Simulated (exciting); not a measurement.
**Energy of NbCd₃ along an even scaling of the cell**

System: NbCd₃ (4 atoms in the cell).
Method: Kohn-Sham DFT of a periodic cell, PBEsol, all-electron LAPW+lo, shipped species files, no spin polarisation (exciting sodium).

The 6 runs differ only in the geometry, by an even scaling of the cell at fixed fractional positions. The structure derives from an entry of the Crystallography Open Database.

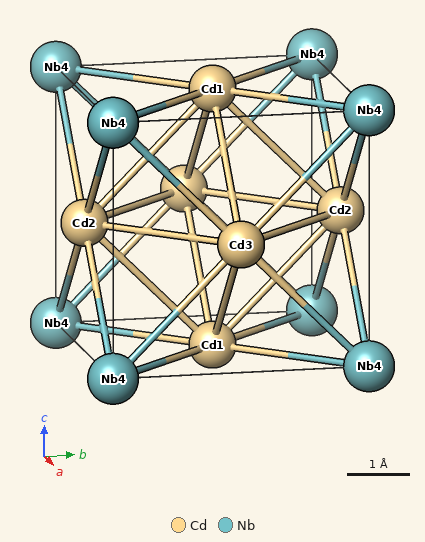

Figure 1. The structure of run 4 (ball-and-stick view of the cell of the calculation, seen slightly off an axis; atoms are numbered from 1 in the order of the input).

## Input of run 4
```
<input>
  <title>NbCd3</title>
  <structure speciespath="./" tshift="false">
    <crystal scale="1">
      <basevect>8.017946792455 0.000000000000 0.000000000000</basevect>
      <basevect>0.000000000000 8.017946792455 0.000000000000</basevect>
      <basevect>0.000000000000 0.000000000000 8.017946792455</basevect>
    </crystal>
    <species speciesfile="Cd.xml" rmt="2.3">
      <atom coord="0.500000000000 0.500000000000 0.000000000000"/>
      <atom coord="0.500000000000 0.000000000000 0.500000000000"/>
      <atom coord="0.000000000000 0.500000000000 0.500000000000"/>
    </species>
    <species speciesfile="Nb.xml" rmt="2.3">
      <atom coord="0.000000000000 0.000000000000 0.000000000000"/>
    </species>
  </structure>
  <groundstate do="fromscratch" ngridk="6 6 6" rgkmax="9" gmaxvr="14" lmaxapw="10" lmaxmat="10" lmaxvr="8" xctype="GGA_PBE_SOL" stype="Fermi Dirac" swidth="0.00183747" nempty="18" ValenceRelativity="iora*" epsengy="1e-05" epspot="1e-05" maxscl="60" outputlevel="normal"/>
</input>
```

Command:
```bash
OMP_NUM_THREADS=1 exciting_smp
```

Lattice vectors (Å) and fractional positions of run 4:
```
   4.242915    0.000000    0.000000
   0.000000    4.242915    0.000000
   0.000000    0.000000    4.242915
Cd  0.500000  0.500000  0.000000
Cd  0.500000  0.000000  0.500000
Cd  0.000000  0.500000  0.500000
Nb  0.000000  0.000000  0.000000
```

Run 2 has the same physical settings and fractional positions; its lattice vectors (Å) are:
```
   4.186711    0.000000    0.000000
   0.000000    4.186711    0.000000
   0.000000    0.000000    4.186711
```

## Results, with one run withheld

```tsv
run	volume per atom (Å³)	free energy per atom, from the lowest run given (meV)
1	17.598	38.29
2	18.347	?
3	18.721	0.20
4	19.096	0.00
5	19.470	3.95
6	19.844	12.85
```

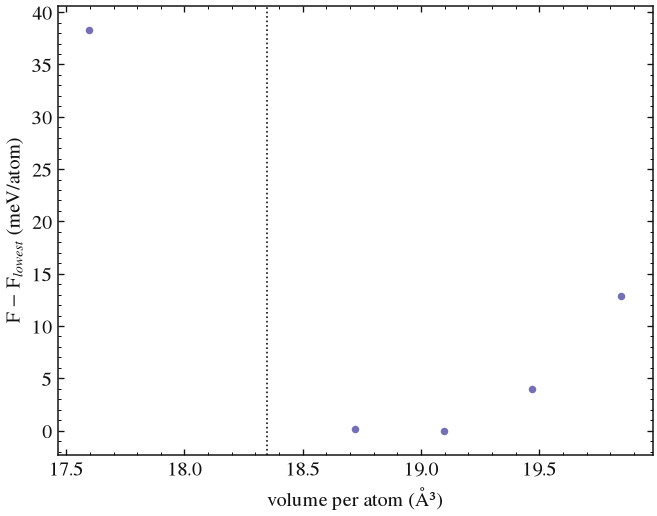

Figure 2. Free energy per atom of the runs given; the dotted line marks run 2.

What should run 2 give?

A cubic polynomial in V^(−2/3) (the Birch–Murnaghan form), fitted to the 5 runs given, misses them by at most 0.23 meV per atom. With x = V^(−2/3) − 0.14084 Å⁻², it reads F = −0.6299 + 182.06 x + 7.49e+05 x² + 3.8629e+06 x³ (meV per atom). At run 2 it gives 6.36 meV per atom, and the run itself gives 6.66. The fit has its minimum at 18.944 Å³ per atom, where V d²F/dV² gives 111 GPa: the bulk modulus at this level, since symmetry fixes the shape and the positions.

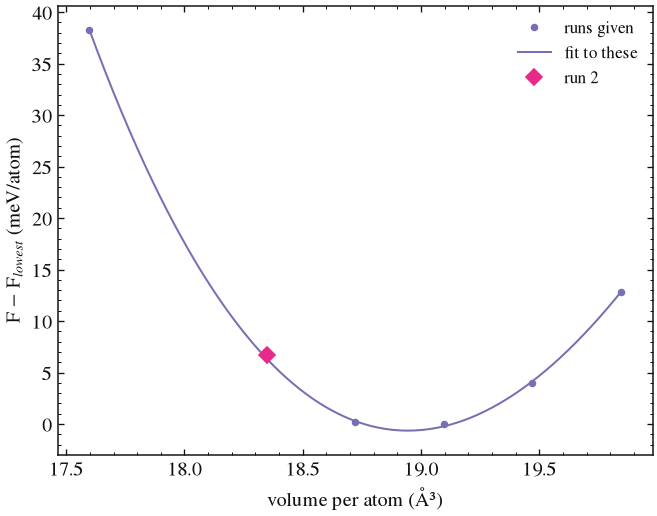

Figure 3. The fit and the withheld run.

## Some lines of the output (run 2)
```
[...]
 Fermi energy                               :         0.34472161
 DOS at Fermi energy (states/Ha/cell)       :        68.96810472
 Absolute change in total energy   (target) :  0.519817E-04  ( 0.100000E-04)
 Total energy                               :    -20598.67300380
 DOS at Fermi energy (states/Ha/cell)       :        68.96803298
 Absolute change in total energy   (target) :  0.556210E-04  ( 0.100000E-04)
 Total energy                               :    -20598.67301093
 DOS at Fermi energy (states/Ha/cell)       :        68.96809779
 Absolute change in total energy   (target) :  0.713012E-05  ( 0.100000E-04)
 Total energy                               :    -20598.67301063
 DOS at Fermi energy (states/Ha/cell)       :        68.96809020
 Absolute change in total energy   (target) :  0.300282E-06  ( 0.100000E-04)
 Total energy                               :    -20598.67301053
 DOS at Fermi energy (states/Ha/cell)       :        68.96808222
```

Wall times with 4 atoms in the input: PBEsol equation of state (5 runs), 3.2 to 4.3 min each; PBEsol single point, 4 min. They ran on one thread of Arm Neoverse V1. Each time covers all that its run computed. The hosts were shared with other jobs.
